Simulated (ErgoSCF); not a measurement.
# CAM-B3LYP/3-21G run of SiS (SMILES [Si-]#[S+])

Wanted: a single-point energy of SiS. 

Program for the calculation: ErgoSCF 3.8.

1 further run of the same task is left out (set aside as unsound or not needed).

**Experimental background.**

NIST CCCBDB quotes, for the gas: dipole moment 1.73 D.

The results are compared with them further down.

### Step 1. The system as given

SiS: 2 atoms, total charge 0, spin state singlet. SMILES: `[Si-]#[S+]`. Geometry: the measured bond length.

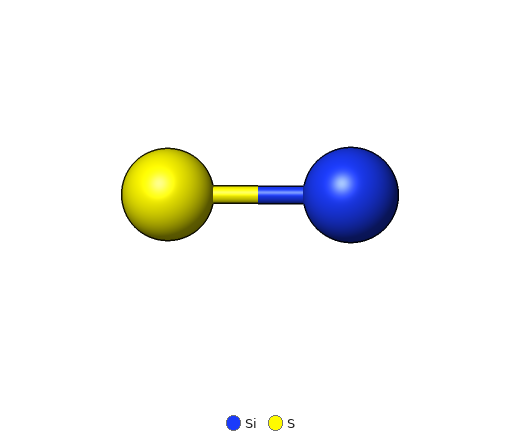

The structure, seen from a chosen angle (silicon blue, sulfur yellow).

### Step 2. A single-point energy at CAM-B3LYP/3-21G

input.ego reads:

```
set_nthreads(1)
molecule_inline Angstrom
Si     0.000000     0.000000     0.000000
S      0.000000     0.000000     1.929321
EOF
scf.max_number_of_iterations = 120
XC.sparse_mode = 0
XC.angint = 41
tmpdir = "."
spin_polarization = 0
basis = "3-21G"
XC.radint = 1e-11
scf.output_mulliken_pop = 1
scf.use_diagonalization = 1
run "Camb3lyp"
```

The basis set 3-21G is read from a file made from the Basis Set Exchange's data (not shown).

Command:

```sh
$ ergo input.ego
```

Output:

```text
INMA ERGO version 3.8
INMA reading input from file input.ego
INMA Si (charge=14.0) 0.000000 0.000000 0.000000
INMA S (charge=16.0) 0.000000 0.000000 3.645888
INMA  max_number_of_iterations := 120
INMA  sparse_mode := 0
INMA  angint := 41
INMA  spin_polarization := 0
INMA  basis := 3-21G
INMA Basis really set to 3-21G
INMA  radint := 1e-11
INMA  output_mulliken_pop := 1
INMA  use_diagonalization := 1
INMA running Camb3lyp
INDF      This is a DFT calculation of type: Camb3lyp
INMA Running Camb3lyp
INSC SCF_general constructor, number of basis functions: 26
INSC Min internuclear distance:      3.64589 a.u.  =      1.92932 Angstrom
INSC Max internuclear distance:      3.64589 a.u.  =      1.92932 Angstrom
INSC Euclidean norm of overlap matrix =          3.16221199519  (acc 1.49e-08)
INSC Euclidean norm of invCholFactor after truncation =          5.78768657741
INSC Beginning of SCF cycle 1
INDF Grid for charge 14: 48 radial points, 21096 total, r=21.581055
INDF Grid for charge 16: 48 radial points, 20688 total, r=17.984212
INDF Generating Turbo grid Radint = 1e-11 AngInt: [ 6 41 ]
INDF Grid pruned from 41784 to 41569 grid points.
INDF Electrons:  30.0000003   1e-08: xc energy -20.947587 (serial)
INSC nuclearEnergy, energy_2el, energy = 61.439073, 207.748259, -516.304671
INSC Energy   1 =       -516.30467141279
INSC maxabs FDS-SDF is     27.3
INDE E_HOMO =         -1.34867948605
INDE E_LUMO =         -0.92466460326
INSC Beginning of SCF cycle 2
INDF Electrons:  30.0000006   2e-08: xc energy -37.417903 (serial)
INSC nuclearEnergy, energy_2el, energy = 61.439073, 354.177012, -680.136569
INSC Energy   2 =       -680.13656883158
INSC maxabs FDS-SDF is    0.845
INSC using DIIS to get combined Fock matrix, number of iters used for DIIS:  2
INDE E_HOMO =          0.14386893890
INDE E_LUMO =          0.26922119795
INSC Beginning of SCF cycle 3
INDF Electrons:  30.0000006   2e-08: xc energy -34.794777 (serial)
INSC nuclearEnergy, energy_2el, energy = 61.439073, 306.594701, -677.275498
INSC Energy   3 =       -677.27549781047  ( diff      2.861071021112480 )
INSC maxabs FDS-SDF is     1.21
INSC restarting DIIS because energy did not improve.
INSC mixing best Fock matrix so far with next one, stepLength =   0.400000
INDE E_HOMO =         -0.75416979344
INDE E_LUMO =         -0.54327396524
INSC Beginning of SCF cycle 4
INDF Electrons:  30.0000006   2e-08: xc energy -36.735278 (serial)
INSC nuclearEnergy, energy_2el, energy = 61.439073, 342.707005, -682.858146
INSC Energy   4 =       -682.85814644576  ( diff     -2.721577614182820 )
INSC maxabs FDS-SDF is    0.555
INSC mixing best Fock matrix so far with next one, stepLength =   0.400000
INSC increased steplength by factor 1.1, stepLength =   0.440000
INDE E_HOMO =         -0.44534909702
INDE E_LUMO =         -0.23977053166
INSC Beginning of SCF cycle 5
INDF Electrons:  30.0000006   2e-08: xc energy -36.165540 (serial)
INSC nuclearEnergy, energy_2el, energy = 61.439073, 333.499444, -683.613398
INSC Energy   5 =       -683.61339837572  ( diff     -0.755251929958149 )
INSC maxabs FDS-SDF is    0.317
INSC mixing best Fock matrix so far with next one, stepLength =   0.440000
INSC increased steplength by factor 1.1, stepLength =   0.484000
INDE E_HOMO =         -0.35122393332
INDE E_LUMO =         -0.08002989664
INSC Beginning of SCF cycle 6
INDF Electrons:  30.0000006   2e-08: xc energy -35.937630 (serial)
INSC nuclearEnergy, energy_2el, energy = 61.439073, 330.275258, -684.024250
INSC Energy   6 =       -684.02424967639  ( diff     -0.410851300666764 )
INSC maxabs FDS-SDF is    0.232
INSC mixing best Fock matrix so far with next one, stepLength =   0.484000
INSC increased steplength by factor 1.1, stepLength =   0.532400
INDE E_HOMO =         -0.30623245439
INDE E_LUMO =         -0.03920748524
INSC Beginning of SCF cycle 7
INDF Electrons:  30.0000006   2e-08: xc energy -35.631739 (serial)
INSC nuclearEnergy, energy_2el, energy = 61.439073, 325.462812, -684.150867
INSC Energy   7 =       -684.15086682394  ( diff     -0.126617147551542 )
INSC maxabs FDS-SDF is    0.116
INSC mixing best Fock matrix so far with next one, stepLength =   0.532400
INSC increased steplength by factor 1.1, stepLength =   0.585640
INDE E_HOMO =         -0.31130518934
INDE E_LUMO =         -0.03168560011
INSC Beginning of SCF cycle 8
INDF Electrons:  30.0000006   2e-08: xc energy -35.555419 (serial)
INSC nuclearEnergy, energy_2el, energy = 61.439073, 324.500794, -684.174978
INSC Energy   8 =       -684.17497755960  ( diff     -0.024110735661679 )
INSC maxabs FDS-SDF is   0.0454
INSC using DIIS to get combined Fock matrix, number of iters used for DIIS:  1
INDE E_HOMO =         -0.33278136064
INDE E_LUMO =         -0.04664402934
INSC Beginning of SCF cycle 9
INDF Electrons:  30.0000006   2e-08: xc energy -35.450091 (serial)
INSC nuclearEnergy, energy_2el, energy = 61.439073, 322.963555, -684.176226
INSC Energy   9 =       -684.17622576826  ( diff     -0.001248208659490 )
INSC maxabs FDS-SDF is   0.0348
INSC using DIIS to get combined Fock matrix, number of iters used for DIIS:  2
INDE E_HOMO =         -0.34108913590
INDE E_LUMO =         -0.04958099218
INSC Beginning of SCF cycle 10
INDF Electrons:  30.0000006   2e-08: xc energy -35.489657 (serial)
INSC nuclearEnergy, energy_2el, energy = 61.439073, 323.652495, -684.178514
INSC Energy  10 =       -684.17851362708  ( diff     -0.002287858818590 )
INSC maxabs FDS-SDF is   0.0168
INSC using DIIS to get combined Fock matrix, number of iters used for DIIS:  3
INDE E_HOMO =         -0.34344493621
INDE E_LUMO =         -0.05281616565
INSC Beginning of SCF cycle 11
INDF Electrons:  30.0000006   2e-08: xc energy -35.483134 (serial)
INSC nuclearEnergy, energy_2el, energy = 61.439073, 323.526879, -684.179328
INSC Energy  11 =       -684.17932811486  ( diff     -0.000814487779735 )
INSC maxabs FDS-SDF is 0.000872
INSC using DIIS to get combined Fock matrix, number of iters used for DIIS:  4
INDE E_HOMO =         -0.34259273837
INDE E_LUMO =         -0.05198647139
INSC Beginning of SCF cycle 12
INDF Electrons:  30.0000006   2e-08: xc energy -35.482572 (serial)
INSC nuclearEnergy, energy_2el, energy = 61.439073, 323.516978, -684.179331
INSC Energy  12 =       -684.17933085151  ( diff     -0.000002736647502 )
INSC maxabs FDS-SDF is 8.65e-05
INSC using DIIS to get combined Fock matrix, number of iters used for DIIS:  5
INDE E_HOMO =         -0.34266467641
INDE E_LUMO =         -0.05203777222
INSC Beginning of SCF cycle 13
INDF Electrons:  30.0000006   2e-08: xc energy -35.482673 (serial)
INSC nuclearEnergy, energy_2el, energy = 61.439073, 323.518649, -684.179331
INSC Energy  13 =       -684.17933089718  ( diff     -0.000000045677098 )
INSC maxabs FDS-SDF is 2.58e-05
INSC using DIIS to get combined Fock matrix, number of iters used for DIIS:  6
INDE E_HOMO =         -0.34265980264
INDE E_LUMO =         -0.05203807167
INSC Beginning of SCF cycle 14
INDF Electrons:  30.0000006   2e-08: xc energy -35.482663 (serial)
INSC nuclearEnergy, energy_2el, energy = 61.439073, 323.518445, -684.179331
INSC Energy  14 =       -684.17933089846  ( diff     -0.000000001271474 )
INSC maxabs FDS-SDF is 2.01e-06
INSC using DIIS to get combined Fock matrix, number of iters used for DIIS:  7
INDE E_HOMO =         -0.34265910510
INDE E_LUMO =         -0.05203761260
INSC Beginning of SCF cycle 15
INDF Electrons:  30.0000006   2e-08: xc energy -35.482663 (serial)
INSC nuclearEnergy, energy_2el, energy = 61.439073, 323.518452, -684.179331
INSC Energy  15 =       -684.17933089849  ( diff     -0.000000000032742 )
INSC maxabs FDS-SDF is    5e-07
INSC using DIIS to get combined Fock matrix, number of iters used for DIIS:  8
INDE E_HOMO =         -0.34265903261
INDE E_LUMO =         -0.05203744228
INSC Beginning of SCF cycle 16
INDF Electrons:  30.0000006   2e-08: xc energy -35.482663 (serial)
INSC nuclearEnergy, energy_2el, energy = 61.439073, 323.518456, -684.179331
INSC Energy  16 =       -684.17933089849  ( diff      0.000000000000909 )
INSC maxabs FDS-SDF is  5.6e-08
RESC CONVERGED after  16 iterations.
RESC FINAL ENERGY:       -684.17933089849
TISC Main SCF loop took      1.62 usr cpu s       0.05 sys cpu s       1.68 wall s
INSC SCF: dipole_moment_x [atomic units] =      -0.00000000
INSC SCF: dipole_moment_y [atomic units] =       0.00000000
INSC SCF: dipole_moment_z [atomic units] =      -0.86055469
INSC Sum of Mulliken charges (electrons):      30.0000000
INSC Mulliken charge of atom 0 =       0.4102150
INSC Mulliken charge of atom 1 =      -0.4102150
INSC Sum of Mulliken atomic charges:      -0.0000000
```

Wall time 2.1 s (1 thread of Arm Neoverse V1, shared host); peak memory 0.26 GiB.

### Step 3. What came out

At CAM-B3LYP/3-21G:

| quantity | value |
| --- | --- |
| total energy | -684.17933 Eh |
| dipole moment | 2.19 D |

**Reading.** Experiment gives 1.73 D for the dipole moment (NIST CCCBDB), so the computed value is 0.46 D (26 %) too high.
